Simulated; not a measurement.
# TbCo2B2C: which magnetic order is lowest, part 2 of 2

Does TbCo2B2C prefer parallel or opposed moments?

Plane-wave spin-polarised DFT; first run at PBE with U = 6 eV on Tb f; each input names its own settings.

So far, largest site moment (μB): step 2 (order 1, typed as ferro +++) 5.96.

In doubt: a part-filled 4f shell, where there is one, can sit in one of many states (steps 3, 4, 5, 6), so energies may not be the lowest and differences between runs may mislead; couplings from runs with rigid moments are approximate, which bears on exchange couplings and what follows from them; derivatives with an open 4f shell can jump between states (in some of the runs), which bears on exchange couplings and what follows from them.

## (3) Order 2, typed as antiferro q=(0,0,1/2) +−+−+−

Level of this step: PBE with U = 6 eV on Tb f; plane-wave spin-polarised DFT, collinear, default PAW files, self-consistent single point.

Wavevectors q are in fractions of the reciprocal vectors of the first cell as typed.

Now an order with opposed moments, at the same cutoff and smearing.

The shells start from the occupation matrices of the lowest run so far, in the hope that the orders share one orbital state.

This order needs a doubled cell of 12 atoms.

File input.yaml:

```yaml
crystal:
  lattice:
    - [-1.774477, 1.774477, 5.139977]
    - [1.774477, -1.774477, 5.139977]
    - [3.548954, 3.548954, -10.279954]
  atoms:
    - { symbol: Tb, position: [0.5, 0.5, 0.0], spin: 6.0 }
    - { symbol: Tb, position: [0.5, 0.5, 0.5], spin: -6.0 }
    - { symbol: Co, position: [0.25, 0.75, 0.25], spin: 2.0 }
    - { symbol: Co, position: [0.25, 0.75, 0.75], spin: -2.0 }
    - { symbol: Co, position: [0.75, 0.25, 0.25], spin: 2.0 }
    - { symbol: Co, position: [0.75, 0.25, 0.75], spin: -2.0 }
    - { symbol: B, position: [0.146107, 0.146107, 0.0] }
    - { symbol: B, position: [0.146107, 0.146107, 0.5] }
    - { symbol: B, position: [0.853893, 0.853893, 0.0] }
    - { symbol: B, position: [0.853893, 0.853893, 0.5] }
    - { symbol: C, position: [0.0, 0.0, 0.0] }
    - { symbol: C, position: [0.0, 0.0, 0.5] }
magnetization:
  spin_polarized: true
kpoints:
  mp_grid: { grid: [14, 14, 7] }
hamiltonian:
  xc: pbe
  hubbard:
    occupation_matrices:
      a0_more:
        matrix:
          - [0.9958, 0.0, 0.0, 0.0, 0.0, 0.0, 0.0]
          - [0.0, 0.9956, 0.0, 0.0, 0.0, -0.0003, 0.0]
          - [0.0, 0.0, 0.9956, 0.0, 0.0, 0.0, 0.0003]
          - [0.0, 0.0, 0.0, 0.9969, 0.0, 0.0, 0.0]
          - [0.0, 0.0, 0.0, 0.0, 0.996, 0.0, 0.0]
          - [0.0, -0.0003, 0.0, 0.0, 0.0, 0.9957, 0.0]
          - [0.0, 0.0, 0.0003, 0.0, 0.0, 0.0, 0.9957]
      a0_less:
        matrix:
          - [0.0044, 0.0, 0.0, 0.0, 0.0, 0.0, 0.0]
          - [0.0, 0.0095, 0.0, 0.0, 0.0, 0.0051, 0.0]
          - [0.0, 0.0, 0.0095, 0.0, 0.0, 0.0, -0.0051]
          - [0.0, 0.0, 0.0, 0.9974, 0.0, 0.0, 0.0]
          - [0.0, 0.0, 0.0, 0.0, 0.0063, 0.0, 0.0]
          - [0.0, 0.0051, 0.0, 0.0, 0.0, 0.0103, 0.0]
          - [0.0, 0.0, -0.0051, 0.0, 0.0, 0.0, 0.0103]
    sites:
      - { site: 0, l: f, u_eff: 6.0, starting_ns: [{ spin: up, occupation_matrix: a0_more }, { spin: down, occupation_matrix: a0_less }] }
      - { site: 1, l: f, u_eff: 6.0, starting_ns: [{ spin: up, occupation_matrix: a0_less }, { spin: down, occupation_matrix: a0_more }] }
scf:
  occupations: { method: fermi_dirac, width: 0.1 }
  lower_state_search: "off"
checkpoint:
  write: ground.run
  compress: false
  write_wavefunctions: false
  write_every: 100000
```

Command:

```console
$ dft run input.yaml --threads 4 --pin off --max-ram 8192MiB --backend cpu --events-out ev --progress --plain --runs-dir out
```

Numbers of over 12 decimals in the logs are rounded to 6 here.

The log of the run:

```text
basis.fft_grid_basis auto: the FFT boxes are laid along the combinations [[1, 1, 1], [0, 1, 0], [-1, 1, 0]] of the cell's own vectors, 5.019, 5.720 and 5.019 Å long. The dense box has 36×40×36 points. Along the cell's own vectors, as sized, it would have 40×40×80, 2.47 times as many. Of the 4 symmetry operations that the crystal satisfies within crystal.symmetry.tolerance (time reversal apart; of a slab, those that k [...]
[...]
Crystal: 12 atoms, lattice volume = 129.477 Å³
Basis set: ecut = 420 eV, 2557 PW (Γ), FFT grids on a1+a2+a3, a2, −a1+a2
Bands: 88, of which v1, the nominal top of the filled ones, is band 63 counted from 1 (62 counted from 0)
Symmetry: 4 space group operations
[...]
k-points: 228 of 1372 (time reversal used)
[...]
Starting moments: Σ|m| = 20 μB on 6 of 12 sites
Starting magnetic order: antiferromagnet; a translation exchanges its spin sublattices: spin-degenerate at every k-point
[...]
SCF iter   1: F=—  HF=-41531.542805 eV  |F-HF|=—  |Δ(HF+E_count)|=         —  Δρ=1.70e-1 (↑1.70e-1 ↓1.70e-1)  dr2=9.58e1  dr2_m=1.81e1  M=0.000 μB ∫|m|=17.085 μB  β_m=0.30  ethr=3.10e-3  ⟨swp⟩=5.6  Hψ=76433  notcnv=0  defer=679
[...]
SCF iter   9: F=—  HF=-41521.798658 eV  |F-HF|=—  |Δ(HF+E_count)|=   1.95e-2  Δρ=1.68e-2 (↑1.68e-2 ↓1.68e-2)  dr2=7.93e-3  dr2_m=3.35e-1  M=0.000 μB ∫|m|=14.544 μB  β_m=0.30  ethr=1.71e-5  ⟨swp⟩=2.0  Hψ=34415  notcnv=0  defer=2023
[...]
spin-set hold released at iteration 9 (site moments contracting): the magnetisation degrees of freedom join the quasi-Newton model from the next iteration; the mixer history was flushed
SCF iter  10: F=—  HF=-41521.817198 eV  |F-HF|=—  |Δ(HF+E_count)|=   1.85e-2  Δρ=1.50e-2 (↑1.50e-2 ↓1.50e-2)  dr2=1.81e-3  dr2_m=2.68e-1  M=0.000 μB ∫|m|=14.397 μB  β_m=0.37  ethr=6.29e-6  ⟨swp⟩=2.1  Hψ=31431  notcnv=0  defer=2023
[...]
SCF iter  20: F=-41521.927256 eV  HF=-41521.927256 eV  |F-HF|=1.16e-8  |Δ(HF+E_count)|=   2.64e-8  Δρ=3.06e-6 (↑3.06e-6 ↓3.06e-6)  dr2=2.07e-8  dr2_m=6.56e-9  M=0.000 μB ∫|m|=12.242 μB  ethr=7.94e-11  ⟨swp⟩=3.1  Hψ=49451  notcnv=0
SCF 1 converged in 20 iterations: F = -41521.927256 eV  dr2 = 2.07e-8
[...]
SCF converged after 20 iterations
Magnetization: 0.0000 μB (63.0000 up, 63.0000 down)
Absolute magnetization: 12.2662 μB (∫|ρ↑−ρ↓|, with the PAW one-centre terms)
[...]
Per-site moments (μB) at R_I (Å): [(5.954670, 1.035164), (-5.954670, 1.035164), (-0.000139968, 0.854326), (0.000139968, 0.854326), (-0.000139968, 0.854326), (0.000139968, 0.854326), (-0.000846314, 0.619564), (0.000846314, 0.619564), (-0.000846314, 0.619564), (0.000846314, 0.619564), (0.000707846, 0.619564), (-0.000707846, 0.619564)]
Free energy (F): -41521.927256 eV
[...]
Internal energy: -41521.652630 eV  (E = F + TS)
E sigma→0 (E₀):  -41521.789943 eV
Entropy (-TS):   -0.274626 eV (-22.885 meV/atom)
Fermi energy:    15.427883 eV
[...]
--- Specified on-site occupations, and those of the state reported ---
  electrons in the specified blocks: 16.0380 specified, 16.0374 found
  site 0 (l=f) ↓: largest change of an orbital's occupation 0.0006; electrons 1.0477 specified, 1.0474 found; spectral distance 0.0009
  site 1 (l=f) ↑: largest change of an orbital's occupation 0.0006; electrons 1.0477 specified, 1.0474 found; spectral distance 0.0009
[...]
Occupation matrices written to <dir>
```

The job ended after 2.6 min (4 threads of Arm Neoverse V2, shared host; peak memory 3.6 GiB; 10 min of CPU time).

Site moment by atom:

```tsv
atom	site moment (μB)
Tb1	5.95
Tb2	-5.95
Co3	0.00
Co4	0.00
Co5	0.00
Co6	0.00
B7	0.00
B8	0.00
B9	0.00
B10	0.00
C11	0.00
C12	0.00
```

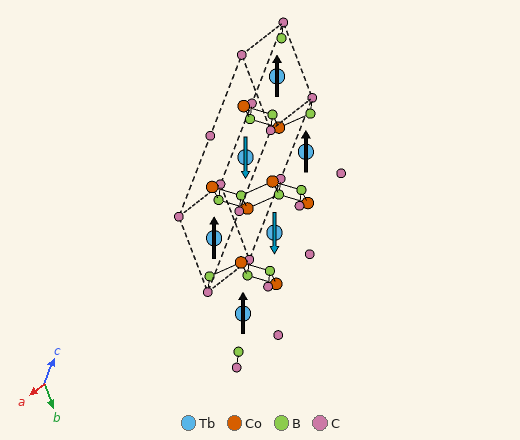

Site moment as arrows, the longest 5.95 μB. Up and down stand for the sign. Arrows give size and sign along the axis of quantisation, drawn up and down the page. The two directions have two colours. 1×2×1 cells are drawn. Some periodic images of atoms are drawn too.

The run ends antiferromagnetic, with moments up to 5.95 μB; some typed moments fell under 0.15 μB, 0.851 meV an atom above the first run in free energy.

## (4) Run 3 (antiferro q=(0,0,1/2) +−+−−+)

A self-consistent run from these starting moments shows which magnetic state they lead to.

To compare like with like, the orbital state of the lowest run so far is carried over.

The cell is doubled to 12 atoms to hold this order.

Edit input.yaml of step 3 so:

```diff
@@ -10,4 +10,4 @@
     - { symbol: Co, position: [0.25, 0.75, 0.75], spin: -2.0 }
-    - { symbol: Co, position: [0.75, 0.25, 0.25], spin: 2.0 }
-    - { symbol: Co, position: [0.75, 0.25, 0.75], spin: -2.0 }
+    - { symbol: Co, position: [0.75, 0.25, 0.25], spin: -2.0 }
+    - { symbol: Co, position: [0.75, 0.25, 0.75], spin: 2.0 }
     - { symbol: B, position: [0.146107, 0.146107, 0.0] }
```

The log of the run:

```text
[...]
Crystal: 12 atoms, lattice volume = 129.477 Å³
Basis set: ecut = 420 eV, 2557 PW (Γ), FFT grids on a1+a2+a3, a2, −a1+a2
Bands: 88, of which v1, the nominal top of the filled ones, is band 63 counted from 1 (62 counted from 0)
Symmetry: 4 space group operations
[...]
k-points: 400 of 1372
[...]
Starting moments: Σ|m| = 20 μB on 6 of 12 sites
[...]
Free energy (F): -41521.927256 eV
[...]
Internal energy: -41521.652634 eV  (E = F + TS)
E sigma→0 (E₀):  -41521.789945 eV
Entropy (-TS):   -0.274621 eV (-22.885 meV/atom)
Fermi energy:    15.427857 eV
[...]
--- Specified on-site occupations, and those of the state reported ---
  electrons in the specified blocks: 16.0380 specified, 16.0374 found
[...]
Occupation matrices written to <dir>
[key lines of the parts left out:]
SCF converged after 22 iterations
Magnetization: 0.0000 μB (63.0000 up, 63.0000 down)
```

The job ended after 2.8 min (4 threads; peak memory 6 GiB; 11 min of CPU time).

Site moment by atom:

```tsv
atom	site moment (μB)
Tb1	5.95
Tb2	-5.95
Co3	0.00
Co4	0.00
Co5	0.00
Co6	0.00
B7	0.00
B8	0.00
B9	0.00
B10	0.00
C11	0.00
C12	0.00
```

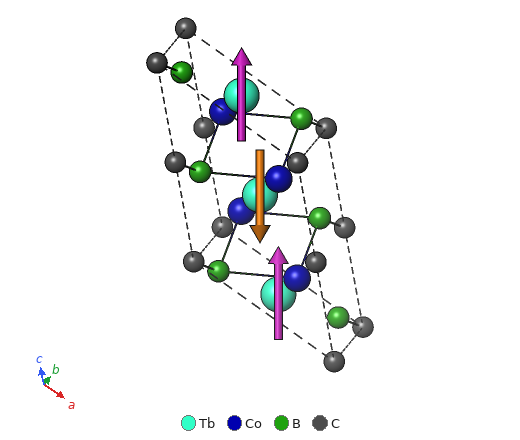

Site moment as arrows, the longest 5.95 μB. Up and down stand for the sign. Arrows give size and sign along the axis of quantisation, drawn up and down the page. The two directions have two colours. Some periodic images of atoms are drawn too.

The run ends antiferromagnetic, with moments up to 5.95 μB; some typed moments fell under 0.15 μB, 0.851 meV an atom above the first run in free energy.

## (5) Start 4: antiferro q=(0,1/2,0) +−+−+−

The density is converged from the given moments; the state reached depends on that start.

The shells start from the occupation matrices of the lowest run so far, in the hope that the orders share one orbital state.

The cell is doubled to 12 atoms to hold this order.

This run holds the same structure in another cell (b 5.720 → 11.440 Å, c 11.440 → 5.720 Å).

input.yaml, the sections that differ from step 4:

```yaml
crystal:
  lattice:
    - [-1.774477, 1.774477, 5.139977]
    - [3.548954, -3.548954, 10.279954]
    - [1.774477, 1.774477, -5.139977]
  atoms:
    - { symbol: Tb, position: [0.5, 0.25, 0.0], spin: 6.0 }
    - { symbol: Tb, position: [0.5, 0.75, 0.0], spin: -6.0 }
    - { symbol: Co, position: [0.25, 0.375, 0.5], spin: 2.0 }
    - { symbol: Co, position: [0.25, 0.875, 0.5], spin: -2.0 }
    - { symbol: Co, position: [0.75, 0.125, 0.5], spin: 2.0 }
    - { symbol: Co, position: [0.75, 0.625, 0.5], spin: -2.0 }
    - { symbol: B, position: [0.146107, 0.0730535, 0.0] }
    - { symbol: B, position: [0.146107, 0.5730535, 0.0] }
    - { symbol: B, position: [0.853893, 0.4269465, 0.0] }
    - { symbol: B, position: [0.853893, 0.9269465, 0.0] }
    - { symbol: C, position: [0.0, 0.0, 0.0] }
    - { symbol: C, position: [0.0, 0.5, 0.0] }
kpoints:
  mp_grid: { grid: [14, 7, 14] }
# magnetization, hamiltonian, scf, checkpoint: as in step 4
```

The log of the run:

```text
[...]
Crystal: 12 atoms, lattice volume = 129.477 Å³
Basis set: ecut = 420 eV, 2551 PW (Γ), FFT grids on a1+a3, a2+2a3, a3
Bands: 88, of which v1, the nominal top of the filled ones, is band 63 counted from 1 (62 counted from 0)
Symmetry: 4 space group operations
[...]
k-points: 372 of 1372
[...]
Starting moments: Σ|m| = 20 μB on 6 of 12 sites
[...]
Free energy (F): -41521.934588 eV
[...]
Internal energy: -41521.659923 eV  (E = F + TS)
E sigma→0 (E₀):  -41521.797255 eV
Entropy (-TS):   -0.274665 eV (-22.889 meV/atom)
Fermi energy:    15.427713 eV
[...]
--- Specified on-site occupations, and those of the state reported ---
  electrons in the specified blocks: 16.0380 specified, 16.0367 found
[...]
Occupation matrices written to <dir>
[key lines of the parts left out:]
SCF converged after 23 iterations
Magnetization: 0.0000 μB (63.0000 up, 63.0000 down)
```

It took 2.5 min on 4 threads; peak memory 5.6 GiB; 10 min of CPU time.

The run ends antiferromagnetic, with moments up to 5.96 μB; some typed moments fell under 0.15 μB, 0.240 meV an atom above the first run in free energy.

## (6) Run 5 (antiferro q=(1/2,1/2,1/2) +−+−+−)

The shells start from the occupation matrices of the lowest run so far, in the hope that the orders share one orbital state.

The cell is doubled to 12 atoms to hold this order.

This run holds the same structure in another cell (a 5.720 → 11.440 Å, b 11.440 → 10.280 Å, c 5.720 → 3.549 Å, α 143.9 → 90.0°, β 143.9 → 71.9°, γ 52.0 → 26.0°).

input.yaml, the sections that differ from step 5:

```yaml
crystal:
  lattice:
    - [-3.548954, 3.548954, 10.279954]
    - [0.0, 0.0, 10.279954]
    - [0.0, 3.548954, 0.0]
  atoms:
    - { symbol: Tb, position: [0.0, 0.5, 0.0], spin: 6.0 }
    - { symbol: Tb, position: [0.5, 0.5, 0.0], spin: -6.0 }
    - { symbol: Co, position: [0.5, 0.75, 0.5], spin: 2.0 }
    - { symbol: Co, position: [0.0, 0.75, 0.5], spin: -2.0 }
    - { symbol: Co, position: [0.0, 0.25, 0.5], spin: 2.0 }
    - { symbol: Co, position: [0.5, 0.25, 0.5], spin: -2.0 }
    - { symbol: B, position: [0.0, 0.146107, 0.0] }
    - { symbol: B, position: [0.5, 0.146107, 0.0] }
    - { symbol: B, position: [0.0, 0.853893, 0.0] }
    - { symbol: B, position: [0.5, 0.853893, 0.0] }
    - { symbol: C, position: [0.0, 0.0, 0.0] }
    - { symbol: C, position: [0.5, 0.0, 0.0] }
kpoints:
  mp_grid: { grid: [7, 14, 14] }
# magnetization, hamiltonian, scf, checkpoint: as in step 5
```

The log of the run:

```text
[...]
Crystal: 12 atoms, lattice volume = 129.477 Å³
Basis set: ecut = 420 eV, 2535 PW (Γ), FFT grids on a1−a2−a3, a2, a3
Bands: 88, of which v1, the nominal top of the filled ones, is band 63 counted from 1 (62 counted from 0)
Symmetry: 8 space group operations
[...]
k-points: 144 of 1372 (time reversal used)
[...]
Free energy (F): -41521.930063 eV
[...]
Internal energy: -41521.655018 eV  (E = F + TS)
E sigma→0 (E₀):  -41521.792541 eV
Entropy (-TS):   -0.275045 eV (-22.920 meV/atom)
Fermi energy:    15.428127 eV
[...]
--- Specified on-site occupations, and those of the state reported ---
  electrons in the specified blocks: 16.0380 specified, 16.0375 found
[...]
Occupation matrices written to <dir>
[key lines of the parts left out:]
SCF converged after 22 iterations
Magnetization: 0.0000 μB (63.0000 up, 63.0000 down)
```

Run time: 1.9 min. Hardware: 4 threads; peak memory 2.5 GiB; 7.4 min of CPU time.

The run ends antiferromagnetic, with moments up to 5.96 μB; some typed moments fell under 0.15 μB, 0.617 meV an atom above the first run in free energy.

## (7) Order 6, typed as antiferro q=(0,1/2,0) +−+−−+

To compare like with like, the orbital state of the lowest run so far is carried over.

The cell is doubled to 12 atoms to hold this order.

input.yaml, the sections that differ from step 6:

```yaml
crystal:
  lattice:
    - [-1.774477, 1.774477, 5.139977]
    - [3.548954, -3.548954, 10.279954]
    - [1.774477, 1.774477, -5.139977]
  atoms:
    - { symbol: Tb, position: [0.5, 0.25, 0.0], spin: 6.0 }
    - { symbol: Tb, position: [0.5, 0.75, 0.0], spin: -6.0 }
    - { symbol: Co, position: [0.25, 0.375, 0.5], spin: 2.0 }
    - { symbol: Co, position: [0.25, 0.875, 0.5], spin: -2.0 }
    - { symbol: Co, position: [0.75, 0.125, 0.5], spin: -2.0 }
    - { symbol: Co, position: [0.75, 0.625, 0.5], spin: 2.0 }
    - { symbol: B, position: [0.146107, 0.0730535, 0.0] }
    - { symbol: B, position: [0.146107, 0.5730535, 0.0] }
    - { symbol: B, position: [0.853893, 0.4269465, 0.0] }
    - { symbol: B, position: [0.853893, 0.9269465, 0.0] }
    - { symbol: C, position: [0.0, 0.0, 0.0] }
    - { symbol: C, position: [0.0, 0.5, 0.0] }
kpoints:
  mp_grid: { grid: [14, 7, 14] }
# magnetization, hamiltonian, scf, checkpoint: as in step 6
```

The log of the run:

```text
basis.fft_grid_basis auto: the FFT boxes are laid along the combinations [[1, 0, 1], [0, 1, 2], [0, 0, 1]] of the cell's own vectors, 3.549, 7.098 and 5.720 Å long. The dense box has 24×48×40 points. Along the cell's own vectors, as sized, it would have 40×80×40, 2.78 times as many. Of the 2 symmetry operations that the crystal satisfies within crystal.symmetry.tolerance (time reversal apart; of a slab, those that ke [...]
[...]
SCF iter  22: F=—  HF=-41521.934588 eV  |F-HF|=—  |Δ(HF+E_count)|=   5.03e-7  Δρ=3.51e-5 (↑3.51e-5 ↓3.51e-5)  dr2=5.07e-6  dr2_m=1.14e-7  M=0.000 μB ∫|m|=12.381 μB  β_m=0.83  ethr=7.38e-10  ⟨swp⟩=2.0  Hψ=46496  notcnv=0  defer=4047
SCF iter  23: F=—  HF=-41521.934588 eV  |F-HF|=—  |Δ(HF+E_count)|=   2.65e-7  Δρ=9.61e-6 (↑9.61e-6 ↓9.61e-6)  dr2=2.83e-7  dr2_m=1.69e-8  M=0.000 μB ∫|m|=12.382 μB  β_m=0.79  ethr=7.38e-10  ⟨swp⟩=2.0  Hψ=47117  notcnv=0  defer=4047
SCF iter  24: F=—  HF=-41521.934588 eV  |F-HF|=—  |Δ(HF+E_count)|=   3.15e-8  Δρ=7.15e-6 (↑7.15e-6 ↓7.15e-6)  dr2=2.18e-7  dr2_m=1.33e-9  M=0.000 μB ∫|m|=12.382 μB  β_m=0.73  ethr=2.24e-10  ⟨swp⟩=2.0  Hψ=41754  notcnv=0  defer=4047
```

Elapsed: 4.3 min, on 4 threads; peak memory 5.5 GiB.

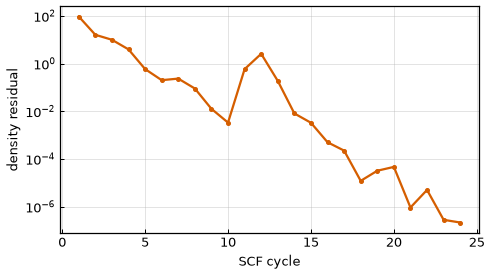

Residual by cycle in this run.

The run was cut off at its time limit.

After 24 cycles the residual stands at 2.2e-7.

## (8) Energies of the orders

Lowest of the starts tried; no proof of the ground state; magnetic atoms are those with over 0.25 μB in the lowest state with moments; «order kept» is no where a typed moment turned over or fell under 0.15 μB. Ranking, by row:

```tsv
typed order	final state	order kept	energy over the lowest (meV an atom)	energy (meV a magnetic atom)	largest moment (μB)	net moment (μB a cell)	atoms
ferro +++	ferromagnetic	no	0	0	5.962	5.729	6
antiferro q=(0,1/2,0) +-+-+-	antiferromagnetic	no	0.24	1.439	5.962	0	12
antiferro q=(1/2,1/2,1/2) +-+-+-	antiferromagnetic	no	0.617	3.701	5.956	0	12
antiferro q=(0,0,1/2) +-+-+-	antiferromagnetic	no	0.851	5.105	5.955	0	12
antiferro q=(0,0,1/2) +-+--+	antiferromagnetic	no	0.851	5.105	5.955	0	12
```

## (9) Outcome

```json
{
 "lowest state found": "ferromagnetic (typed ferro +++)",
 "largest site moment in that state": "5.96 μB",
 "net moment a cell in that state": "5.73 μB",
 "next state": "antiferromagnetic, 1.44 meV a magnetic atom higher"
}
```

Of the runs that finished, the ferromagnetic state from the start «ferro +++» lies lowest, with moments up to 5.96 μB, 1.4 meV a magnetic atom below the next, an antiferromagnetic state. The two lowest states lie so close that the mesh, the functional or spin–orbit coupling could swap them. A coupling run on the lowest state with moments reads a negative rotation (-0.66 meV a cell at q = (0.00, -0.50, 0.00) of its cell, a point of a coarse mesh), so another order, collinear or not, may lie lower; for orders in the ranking the self-consistent energies outweigh this reading. Not in the ranking, since the run did not finish: «antiferro q=(0,1/2,0) +−+−−+». These are free energies at a smearing of 0.1 eV.

Caveats: Only free energies at a smearing of 0.1 eV are compared; with states at the Fermi level the differences shift at zero width. Only the starts of this study were tried, which is no proof of the ground state: further patterns and wavevectors are not in the ranking. The cell is a computed entry of a database, at its computed volume; whether it is the phase that this substance takes at low temperature was not checked, so the results belong to this structure alone. Open f shells have many stationary orbital fillings and no spin–orbit coupling acts here, so the state need not be the lowest and spin-only moments miss the orbital part.

[Logs and program files are shortened in this print: banners, set-up blocks, solver, clock and traceback lines can be left out without a mark of their own.]

[Logs are printed without paths, hosts, clocks, repeated set-up lines and the standing remarks that a program may print on its own settings, such as how far it seeks lower states.]

[Hosts, paths, dates, database ids (printed as entryN), source tags and the programs' standing remarks are cut or masked in the printed files.]

[Where a cell is said to come from a database of computed structures, the database is the Materials Project.]
